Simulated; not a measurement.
# Ge: energies, forces and stress near the listed structure

Aim: see how energy, forces, stress and gap of Ge answer to random distortions, swapped elements, distortions that keep the symmetry. Nothing is relaxed unless a step says so.

Computed with an electronic-structure code (DFT PBE, scalar-relativistic, plane waves, PAW, unless a step's input says otherwise).

1 further run of the same task is left out (set aside as unsound or not needed).

**1. The structure to begin with**

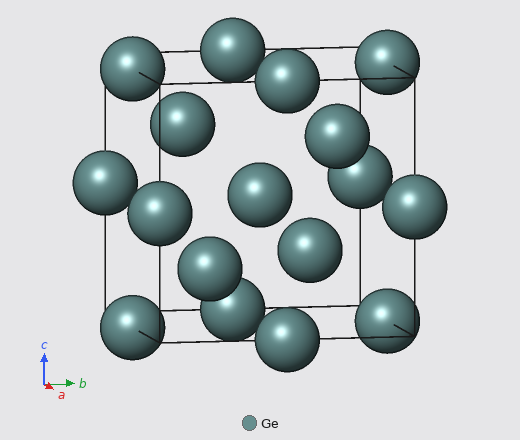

Start, viewed slightly off an axis; germanium teal. The cell drawn here is the conventional one.

Coordinates:

```cif
data_structure
_symmetry_space_group_name_H-M 'P 1'
_symmetry_Int_Tables_number 1
_cell_length_a 4.0005
_cell_length_b 4.0005
_cell_length_c 4.0005
_cell_angle_alpha 60.000
_cell_angle_beta 60.000
_cell_angle_gamma 60.000
_cell_volume 45.27
loop_
_atom_site_label
_atom_site_type_symbol
_atom_site_fract_x
_atom_site_fract_y
_atom_site_fract_z
_atom_site_occupancy
Ge1 Ge 0.50000 0.50000 0.50000 1
Ge2 Ge 0.75000 0.75000 0.75000 1
```

The structure comes from the Crystallography Open Database.

**2. Random moves and strain, cell strained**

What differs from the listed cell: strain xx, yy, zz, yz, xz, xy = -0.3, +3.2, +1.6, +0.6, +1.5, +2.0 %; atoms moved by 0.10 Å root mean square, at most 0.10 Å.

input.yaml reads:

```yaml
crystal:
  lattice:
    - [0.0986674976, 2.9377625081, 2.8920778726]
    - [2.8620646229, 0.0736894585, 2.9170559117]
    - [2.8765479253, 2.9772238496, 0.0592061561]
  atoms:
    - { symbol: Ge, position: [0.5049067262, 0.4977658134, 0.5233316954] }
    - { symbol: Ge, position: [0.7450932738, 0.7522341866, 0.7266683046] }
basis:
  ecutwfc: 420
kpoints:
  mp_grid: { grid: [12, 12, 12] }
hamiltonian:
  xc: pbe
scf:
  occupations: { method: gaussian, width: 0.1 }
output:
  forces: true
  stress: true
  eigenvalues: true
  populations: true
```

Started as:

```bash
$ dft run input.yaml --threads 1 --pin off --max-ram 1331MiB --backend cpu --events-out ev --progress --plain --runs-dir out
```

Standard output:

```text
Warning: RAYON_NUM_THREADS=1 ignored (pool sized by the plan → 1); use --threads N
Engine: dft, x86_64-unknown-linux-gnu
Pseudopotentials: kind: paw
Pseudopotential: Ge, paw, valence charge 14, recommended cutoff 420 eV (normal), Ge.paw
Functional definition: PBE
  parameter kappa = 0.804
  parameter beta = 0.06672455060314922
  exchange = pbe_x(kappa = kappa, mu = beta*pi^2/3)
  correlation = pbe_c(beta = beta)
Crystal: 2 atoms, lattice volume = 47.327 Å³
Basis set: ecut = 420 eV, 925 PW (Γ), exchange–correlation on 60×60×60 points (8 copies of the dense FFT grid, shifted against one another)
Bands: 18, of which v1, the nominal top of the filled ones, is band 14 counted from 1 (13 counted from 0)
Symmetry: 2 space group operations
Space group: P-1 (ITA 2), of the structure as read, at distance tolerance 3.6e-5 Å
k-points: 868 of 1728
Non-local potential: Ge, projectors of the file, l = 0: 2, l = 1: 2, l = 2: 3, l = 3: 1
PAW form: soft (Blöchl's): semilocal exchange-correlation on the pseudo side does not see the compensation charge
PAW one-centre angular grid: Ge, 590 points (default); XC on 64 Gauss nodes
Initial density: superposition of atomic densities (neutral atoms: chi_scale 0, normalization atom), corrected by the library's trained network
Initial wavefunctions: pseudopotential atomic-orbital guess
Functional: x = pbe(κ = 0.804, μ = 0.2195149727645171), c = pbe(β = 0.06672455060314922)
SCF iter   1: F=—  HF=-8589.777591 eV  |F-HF|=—  |Δ(HF+E_count)|=         —  Δρ=1.50e-3  dr2=1.08e-3  ethr=1.77e-3  ⟨swp⟩=5.8  Hψ=73933  notcnv=0
preconditioner: auto → Kerker (q_TF=auto, 2.500 Å⁻¹)  [metal: Δε(μ)=0.009 eV  Ē_g=23.263 eV  σ=0.100 eV  W_gap=0.05  n_scr=14 (ndim 8)  ℏωp=28.6 eV  f_vac=0.077  D(μ)=0.14/eV (n_scr^D=0)]
SCF iter   2: F=—  HF=-8589.777096 eV  |F-HF|=—  |Δ(HF+E_count)|=   4.96e-4  Δρ=1.13e-3  dr2=5.69e-4  ethr=3.87e-6  ⟨swp⟩=2.0  Hψ=31485  notcnv=0
SCF iter   3: F=—  HF=-8589.777059 eV  |F-HF|=—  |Δ(HF+E_count)|=   3.63e-5  Δρ=6.31e-4  dr2=2.58e-4  ethr=2.03e-6  ⟨swp⟩=2.0  Hψ=24300  notcnv=0
SCF iter   4: F=—  HF=-8589.777118 eV  |F-HF|=—  |Δ(HF+E_count)|=   5.85e-5  Δρ=3.02e-4  dr2=2.59e-5  ethr=9.20e-7  ⟨swp⟩=3.0  Hψ=27762  notcnv=0
SCF iter   5: F=—  HF=-8589.777118 eV  |F-HF|=—  |Δ(HF+E_count)|=   7.01e-7  Δρ=6.58e-5  dr2=3.42e-6  ethr=9.27e-8  ⟨swp⟩=2.0  Hψ=27776  notcnv=0
SCF iter   6: F=—  HF=-8589.777121 eV  |F-HF|=—  |Δ(HF+E_count)|=   2.24e-6  Δρ=3.90e-5  dr2=3.37e-7  ethr=1.22e-8  ⟨swp⟩=3.0  Hψ=27826  notcnv=0
SCF iter   7: F=—  HF=-8589.777121 eV  |F-HF|=—  |Δ(HF+E_count)|=   5.03e-8  Δρ=1.73e-5  dr2=6.35e-8  ethr=3.57e-10  ⟨swp⟩=5.0  Hψ=70137  notcnv=0
SCF iter   8: F=-8589.777121 eV  HF=-8589.777121 eV  |F-HF|=8.09e-9  |Δ(HF+E_count)|=   5.25e-8  Δρ=4.04e-6  dr2=3.52e-9  ethr=2.27e-10  ⟨swp⟩=4.0  Hψ=48000  notcnv=0
SCF 1 converged in 8 iterations: F = -8589.777121 eV  dr2 = 3.52e-9
SCF converged after 8 iterations
Free energy (F): -8589.777121 eV
Harris-Foulkes:  -8589.777121 eV  (|F-HF|=8.09e-9)
Internal energy: -8589.776426 eV  (E = F + TS)
E sigma→0 (E₀):  -8589.776773 eV
Entropy (-TS):   -0.000695 eV (-0.347 meV/atom)
Fermi energy:    8.205102 eV
--- Per-component energies (eV) ---
  E_band       = -313.094914
  E_kinetic    = 222.021832
  E_local      = -5003.156322  (includes V_loc(G=0)·N_el)
  E_nonlocal   = 836.247656
  E_hartree    = 2192.459524
  E_xc         = -150.744573
  E_vxc        = -128.654675  (∫ρ·V_xc dr)
  E_paw        = -4038.976681  (= ΣΔE_a)
  E_vpaw       = -624.478005  (= ΣTr[D̂ρ^β])
  E_aug_tail   = 0.000599  (compensation charges beyond the density's cutoff)
  E_ewald      = -2647.628463
  E_smearing   = -0.000695  (= −TS)
  E_closure    = 0.000000  (closes the sum)
  Σ components = -8589.777121   (vs F -8589.777121, Δ=0.00e0)
--- Forces (eV/Å), atoms counted from 1 ---
  atom   1  Ge    -1.05685420    -1.37754035    -0.24874445
  atom   2  Ge     1.05685420     1.37754035     0.24874445
  max |Σ_I F_I| component: 0.00e0 eV/Å
--- Stress (GPa, compression-positive) ---
        2.416380      -1.744191       1.819202
       -1.744191      -0.001806       1.953477
        1.819202       1.953477       1.668886
  P = ⅓ Tr σ = 1.3612 GPa (13.612 kbar)
--- Band table (eV; the first three rows and the last of 868) ---
  k-point 0: bands = ["-16.8021", "-16.7783", "-16.7510", "-16.7465", "-16.7393", "-16.5698", "-16.5529", "-16.5510", "-16.5443", "-16.5416", "-4.4599", "7.0227", "7.5159", "8.1246", "8.9808", "9.9324", "10.6806", "11.0367"]
  k-point 1: bands = ["-16.8033", "-16.7790", "-16.7492", "-16.7439", "-16.7367", "-16.5730", "-16.5564", "-16.5540", "-16.5422", "-16.5383", "-4.3839", "6.5745", "7.1047", "8.0447", "8.6796", "10.6060", "10.8595", "11.3006"]
  k-point 2: bands = ["-16.8060", "-16.7804", "-16.7446", "-16.7371", "-16.7298", "-16.5821", "-16.5626", "-16.5586", "-16.5389", "-16.5337", "-4.1606", "5.2382", "6.8163", "7.7636", "8.3664", "11.0258", "11.3351", "12.2933"]
  k-point 867: bands = ["-16.8419", "-16.8305", "-16.7938", "-16.6973", "-16.6935", "-16.5990", "-16.5930", "-16.5181", "-16.5068", "-16.4836", "-2.3354", "-0.1561", "6.6130", "7.3193", "8.7833", "11.5720", "12.5932", "15.5104"]
--- Löwdin populations: 2 sites ---
  site symbol       q [e]
     0     Ge     13.9799
     1     Ge     13.9799
  spilling = 0.001436 (of n_electrons = 28.000000)
```

It took 24 s on 1 thread of an x86-64 CPU, shared host; peak memory 0.94 GiB.

Site by site:

| atom | Löwdin electrons |
| --- | --- |
| Ge1 | 13.98 |
| Ge2 | 13.98 |

**3. A change within the space group**

The change: strain xx, yy, zz, yz, xz, xy = +1.4, +1.4, +1.4, +0.0, +0.0, +0.0 %.

input.yaml reads:

```yaml
crystal:
  lattice:
    - [0.0, 2.867241272, 2.867241272]
    - [2.867241272, 0.0, 2.867241272]
    - [2.867241272, 2.867241272, 0.0]
  atoms:
    - { symbol: Ge, position: [0.5, 0.5, 0.5] }
    - { symbol: Ge, position: [0.75, 0.75, 0.75] }
basis:
  ecutwfc: 420
kpoints:
  mp_grid: { grid: [14, 14, 14] }
hamiltonian:
  xc: pbe
scf:
  occupations: { method: gaussian, width: 0.1 }
output:
  forces: true
  stress: true
  eigenvalues: true
```

Started as:

```bash
$ dft run input.yaml --threads 1 --pin off --max-ram 1331MiB --backend cpu --events-out ev --progress --plain --runs-dir out
```

Standard output:

```text
Warning: RAYON_NUM_THREADS=1 ignored (pool sized by the plan → 1); use --threads N
Engine: dft, x86_64-unknown-linux-gnu
Pseudopotentials: kind: paw
Pseudopotential: Ge, paw, valence charge 14, recommended cutoff 420 eV (normal), Ge.paw
Functional definition: PBE
  parameter kappa = 0.804
  parameter beta = 0.06672455060314922
  exchange = pbe_x(kappa = kappa, mu = beta*pi^2/3)
  correlation = pbe_c(beta = beta)
Crystal: 2 atoms, lattice volume = 47.144 Å³
Basis set: ecut = 420 eV, 941 PW (Γ), exchange–correlation on 60×60×60 points (8 copies of the dense FFT grid, shifted against one another)
Bands: 18, of which v1, the nominal top of the filled ones, is band 14 counted from 1 (13 counted from 0)
Symmetry: 48 space group operations
Space group: Fd-3m (ITA 227), of the structure as read, at distance tolerance 3.6e-5 Å
k-points: 104 of 2744
Non-local potential: Ge, projectors of the file, l = 0: 2, l = 1: 2, l = 2: 3, l = 3: 1
PAW form: soft (Blöchl's): semilocal exchange-correlation on the pseudo side does not see the compensation charge
PAW one-centre angular grid: Ge, 590 points (default); XC on 64 Gauss nodes
Initial density: superposition of atomic densities (neutral atoms: chi_scale 0, normalization atom), corrected by the library's trained network
Initial wavefunctions: pseudopotential atomic-orbital guess
Functional: x = pbe(κ = 0.804, μ = 0.2195149727645171), c = pbe(β = 0.06672455060314922)
SCF iter   1: F=—  HF=-8589.966631 eV  |F-HF|=—  |Δ(HF+E_count)|=         —  Δρ=1.52e-3  dr2=1.34e-3  ethr=1.77e-3  ⟨swp⟩=5.7  Hψ=8754  notcnv=0
preconditioner: auto → Kerker (q_TF=auto, 2.501 Å⁻¹)  [metal: Δε(μ)=0.062 eV  Ē_g=23.280 eV  σ=0.100 eV  W_gap=0.32  n_scr=14 (ndim 8)  ℏωp=28.6 eV  f_vac=0.089  D(μ)=0.06/eV (n_scr^D=0)]
SCF iter   2: F=—  HF=-8589.966118 eV  |F-HF|=—  |Δ(HF+E_count)|=   5.13e-4  Δρ=1.18e-3  dr2=8.15e-4  ethr=4.77e-6  ⟨swp⟩=2.0  Hψ=3785  notcnv=0
SCF iter   3: F=—  HF=-8589.966110 eV  |F-HF|=—  |Δ(HF+E_count)|=   8.02e-6  Δρ=6.77e-4  dr2=3.79e-4  ethr=2.91e-6  ⟨swp⟩=2.3  Hψ=3352  notcnv=0
SCF iter   4: F=—  HF=-8589.966247 eV  |F-HF|=—  |Δ(HF+E_count)|=   1.37e-4  Δρ=3.82e-4  dr2=3.38e-5  ethr=1.35e-6  ⟨swp⟩=2.0  Hψ=2291  notcnv=0
SCF iter   5: F=—  HF=-8589.966252 eV  |F-HF|=—  |Δ(HF+E_count)|=   5.32e-6  Δρ=6.37e-5  dr2=2.53e-6  ethr=1.21e-7  ⟨swp⟩=2.0  Hψ=3328  notcnv=0
SCF iter   6: F=—  HF=-8589.966256 eV  |F-HF|=—  |Δ(HF+E_count)|=   3.75e-6  Δρ=3.32e-5  dr2=2.24e-7  ethr=9.04e-9  ⟨swp⟩=2.0  Hψ=2292  notcnv=0
SCF iter   7: F=-8589.966256 eV  HF=-8589.966256 eV  |F-HF|=6.00e-8  |Δ(HF+E_count)|=   6.52e-8  Δρ=1.26e-5  dr2=2.92e-8  ethr=3.57e-10  ⟨swp⟩=5.0  Hψ=8290  notcnv=0
SCF 1 converged in 7 iterations: F = -8589.966256 eV  dr2 = 2.92e-8
SCF converged after 7 iterations
Free energy (F): -8589.966256 eV
Harris-Foulkes:  -8589.966256 eV  (|F-HF|=6.00e-8)
Internal energy: -8589.965943 eV  (E = F + TS)
E sigma→0 (E₀):  -8589.966099 eV
Entropy (-TS):   -0.000313 eV (-0.157 meV/atom)
Fermi energy:    8.056256 eV
--- Per-component energies (eV) ---
  E_band       = -311.193958
  E_kinetic    = 222.094390
  E_local      = -4998.585140  (includes V_loc(G=0)·N_el)
  E_nonlocal   = 836.574901
  E_hartree    = 2191.327559
  E_xc         = -150.767258
  E_vxc        = -128.705889  (∫ρ·V_xc dr)
  E_paw        = -4039.399797  (= ΣΔE_a)
  E_vpaw       = -625.241274  (= ΣTr[D̂ρ^β])
  E_aug_tail   = 0.000627  (compensation charges beyond the density's cutoff)
  E_ewald      = -2651.211225
  E_smearing   = -0.000313  (= −TS)
  E_closure    = -0.000000  (closes the sum)
  Σ components = -8589.966256   (vs F -8589.966256, Δ=0.00e0)
--- Forces (eV/Å), atoms counted from 1 ---
  atom   1  Ge     0.00000000    -0.00000000    -0.00000000
  atom   2  Ge     0.00000000     0.00000000     0.00000000
  max |Σ_I F_I| component: 1.85e-17 eV/Å
--- Stress (GPa, compression-positive) ---
        0.852035       0.000000       0.000000
        0.000000       0.852035      -0.000000
       -0.000000       0.000000       0.852035
  P = ⅓ Tr σ = 0.8520 GPa (8.520 kbar)
--- Band table (eV; the first three rows and the last of 104) ---
  k-point 0: bands = ["-16.6970", "-16.6970", "-16.6970", "-16.6644", "-16.6644", "-16.4736", "-16.4736", "-16.4736", "-16.4641", "-16.4641", "-4.4215", "7.7172", "8.0503", "8.0503", "8.0503", "10.5822", "10.5822", "10.5822"]
  k-point 1: bands = ["-16.6999", "-16.6999", "-16.6962", "-16.6605", "-16.6605", "-16.4791", "-16.4791", "-16.4745", "-16.4591", "-16.4591", "-4.3614", "6.6265", "7.9315", "7.9315", "8.7471", "10.7417", "10.7417", "10.8290"]
  k-point 2: bands = ["-16.7058", "-16.7058", "-16.6941", "-16.6519", "-16.6519", "-16.4875", "-16.4875", "-16.4770", "-16.4523", "-16.4523", "-4.1830", "5.2989", "7.6578", "7.6578", "8.8980", "11.1100", "11.1100", "11.6719"]
  k-point 103: bands = ["-16.7396", "-16.7396", "-16.6143", "-16.6143", "-16.5675", "-16.5675", "-16.5382", "-16.5382", "-16.4149", "-16.4149", "-0.6059", "-0.6059", "4.3672", "4.3672", "11.6486", "11.6486", "13.3395", "13.3395"]
```

Run time: 2.2 s. Hardware: 1 thread of an x86-64 CPU, shared host; peak memory 0.53 GiB.

**4. Variant: xc revpbe, mixing.algorithm anderson, mixing.beta 0.5, mixing.ndim 2**

Changes to input.yaml since step 3:

```diff
@@ -13,8 +13,9 @@
 hamiltonian:
-  xc: pbe
+  xc: revpbe
 scf:
   occupations: { method: gaussian, width: 0.1 }
+  mixing: { algorithm: anderson, beta: 0.5, ndim: 2 }
 output:
   forces: true
+  eigenvalues: true
   stress: true
-  eigenvalues: true
```

Started as:

```bash
$ dft run input.yaml --threads 1 --pin off --max-ram 1331MiB --backend cpu --events-out ev --progress --plain --runs-dir out
```

Standard output:

```text
Warning: RAYON_NUM_THREADS=1 ignored (pool sized by the plan → 1); use --threads N
Engine: dft, x86_64-unknown-linux-gnu
Pseudopotentials: kind: paw
Pseudopotential: Ge, paw, valence charge 14, recommended cutoff 420 eV (normal), Ge.paw
Functional definition: revPBE
  parameter kappa = 1.245
  parameter beta = 0.06672455060314922
  exchange = pbe_x(kappa = kappa, mu = beta*pi^2/3)
  correlation = pbe_c(beta = beta)
Crystal: 2 atoms, lattice volume = 47.144 Å³
Basis set: ecut = 420 eV, 941 PW (Γ), exchange–correlation on 60×60×60 points (8 copies of the dense FFT grid, shifted against one another)
Bands: 18, of which v1, the nominal top of the filled ones, is band 14 counted from 1 (13 counted from 0)
Symmetry: 48 space group operations
Space group: Fd-3m (ITA 227), of the structure as read, at distance tolerance 3.6e-5 Å
k-points: 104 of 2744
Non-local potential: Ge, projectors of the file, l = 0: 2, l = 1: 2, l = 2: 3, l = 3: 1
PAW form: soft (Blöchl's): semilocal exchange-correlation on the pseudo side does not see the compensation charge
PAW frozen core: Ge, regenerated for the run's functional, and the local potential with it (the file was generated under x = pbe(κ = 0.804, μ = 0.2195149727645171), c = pbe(β = 0.06672455060314922))
PAW one-centre angular grid: Ge, 590 points (default); XC on 64 Gauss nodes
Initial density: superposition of atomic densities (neutral atoms: chi_scale 0, normalization atom), corrected by the library's trained network
Initial wavefunctions: pseudopotential atomic-orbital guess
Functional: x = revpbe(κ = 1.245, μ = 0.2195149727645171), c = pbe(β = 0.06672455060314922)
SCF iter   1: F=—  HF=-8598.125398 eV  |F-HF|=—  |Δ(HF+E_count)|=         —  Δρ=1.88e-3  dr2=1.08e-3  ethr=1.77e-3  ⟨swp⟩=5.7  Hψ=8762  notcnv=0
preconditioner: auto → Resta (q_TF=auto, 2.501 Å⁻¹)  ε∞=2.5  [insulator: Δε(μ)=0.119 eV  Ē_g=23.323 eV  σ=0.100 eV  W_gap=0.55  n_scr=14 (ndim 2)  ℏωp=28.6 eV  f_vac=0.089  D(μ)=0.04/eV (n_scr^D=0)  ε∞_Penn≈2.5]
SCF iter   2: F=—  HF=-8598.124554 eV  |F-HF|=—  |Δ(HF+E_count)|=   8.44e-4  Δρ=7.84e-4  dr2=4.76e-4  ethr=3.84e-6  ⟨swp⟩=2.0  Hψ=3787  notcnv=0  κ⁻¹=1.0e0(r=1)
SCF iter   3: F=—  HF=-8598.124464 eV  |F-HF|=—  |Δ(HF+E_count)|=   9.05e-5  Δρ=3.93e-4  dr2=1.44e-4  ethr=1.70e-6  ⟨swp⟩=2.0  Hψ=3003  notcnv=0  κ⁻¹=1.0e0(r=1)
SCF iter   4: F=—  HF=-8598.124487 eV  |F-HF|=—  |Δ(HF+E_count)|=   2.26e-5  Δρ=1.16e-4  dr2=1.39e-5  ethr=5.13e-7  ⟨swp⟩=2.0  Hψ=2290  notcnv=0  κ⁻¹=1.0e0(r=1)
SCF iter   5: F=—  HF=-8598.124498 eV  |F-HF|=—  |Δ(HF+E_count)|=   1.15e-5  Δρ=5.30e-5  dr2=1.06e-6  ethr=4.97e-8  ⟨swp⟩=2.0  Hψ=2292  notcnv=0  κ⁻¹=1.0e0(r=1)
SCF iter   6: F=—  HF=-8598.124501 eV  |F-HF|=—  |Δ(HF+E_count)|=   2.84e-6  Δρ=3.45e-5  dr2=4.53e-7  ethr=3.77e-9  ⟨swp⟩=2.0  Hψ=2267  notcnv=0  κ⁻¹=1.0e0(r=1)
SCF iter   7: F=-8598.124503 eV  HF=-8598.124503 eV  |F-HF|=3.32e-9  |Δ(HF+E_count)|=   2.10e-6  Δρ=5.33e-6  dr2=7.26e-9  ethr=3.57e-10  ⟨swp⟩=3.5  Hψ=8174  notcnv=0
SCF 1 converged in 7 iterations: F = -8598.124503 eV  dr2 = 7.26e-9
SCF converged after 7 iterations
Stability not checked: this state was not tested for a lower state beside it, because the mixer in use, unlike msr1, does not test its closes by its own steps (another_mixer; see scf.mixing.algorithm and scf.lower_state_search)
Free energy (F): -8598.124503 eV
Harris-Foulkes:  -8598.124503 eV  (|F-HF|=3.32e-9)
Internal energy: -8598.124314 eV  (E = F + TS)
E sigma→0 (E₀):  -8598.124409 eV
Entropy (-TS):   -0.000189 eV (-0.095 meV/atom)
Fermi energy:    8.158015 eV
--- Per-component energies (eV) ---
  E_band       = -308.613395
  E_kinetic    = 221.870775
  E_local      = -4997.983142  (includes V_loc(G=0)·N_el)
  E_nonlocal   = 835.947459
  E_hartree    = 2191.518761
  E_xc         = -150.830880
  E_vxc        = -128.428504  (∫ρ·V_xc dr)
  E_paw        = -4047.175605  (= ΣΔE_a)
  E_vpaw       = -623.050690  (= ΣTr[D̂ρ^β])
  E_aug_tail   = 0.000639  (compensation charges beyond the density's cutoff)
  E_ewald      = -2651.211225
  E_core_change = -0.261096  (= ΣΔE_core)
  E_smearing   = -0.000189  (= −TS)
  E_closure    = -0.000000  (closes the sum)
  Σ components = -8598.124503   (vs F -8598.124503, Δ=0.00e0)
--- Forces (eV/Å), atoms counted from 1 ---
  atom   1  Ge     0.00000000    -0.00000000    -0.00000000
  atom   2  Ge     0.00000000    -0.00000000    -0.00000000
  max |Σ_I F_I| component: 1.20e-16 eV/Å
--- Stress (GPa, compression-positive) ---
        2.074771      -0.000000       0.000000
        0.000000       2.074771       0.000000
        0.000000       0.000000       2.074771
  P = ⅓ Tr σ = 2.0748 GPa (20.748 kbar)
--- Band table (eV; the first three rows and the last of 104) ---
  k-point 0: bands = ["-16.6060", "-16.6060", "-16.6060", "-16.5736", "-16.5736", "-16.3831", "-16.3831", "-16.3831", "-16.3734", "-16.3734", "-4.3188", "7.8742", "8.1303", "8.1303", "8.1303", "10.6687", "10.6687", "10.6687"]
  k-point 1: bands = ["-16.6090", "-16.6090", "-16.6052", "-16.5697", "-16.5697", "-16.3885", "-16.3885", "-16.3839", "-16.3685", "-16.3685", "-4.2587", "6.7427", "8.0115", "8.0115", "8.8675", "10.8282", "10.8282", "10.9252"]
  k-point 2: bands = ["-16.6148", "-16.6148", "-16.6031", "-16.5611", "-16.5611", "-16.3968", "-16.3968", "-16.3865", "-16.3617", "-16.3617", "-4.0803", "5.4084", "7.7378", "7.7378", "9.0240", "11.1969", "11.1969", "11.7885"]
  k-point 103: bands = ["-16.6485", "-16.6485", "-16.5235", "-16.5235", "-16.4767", "-16.4767", "-16.4475", "-16.4475", "-16.3244", "-16.3244", "-0.5035", "-0.5035", "4.4608", "4.4608", "11.7673", "11.7673", "13.4608", "13.4608"]
```

Run time: 2.3 s. Hardware: 1 thread of an x86-64 CPU, shared host; peak memory 0.53 GiB.

| run | ending | energy change | pressure (GPa) | gap (eV) | force (eV/Å) | cycles | time |
| --- | --- | --- | --- | --- | --- | --- | --- |
| step 3 | converged | - | 0.9 | 0.00 | 0.00 | 7 | 2.2 s |
| variant | converged | not comparable | 2.1 | 0.00 | 0.00 | 7 | 2.3 s |

After a change of functional the difference of the totals has no physical meaning; the pressure goes from 0.9 to 2.1 GPa. At this fixed cell a higher pressure means that this functional prefers a larger volume than the reference.

(Continued in part 2 of 2.)
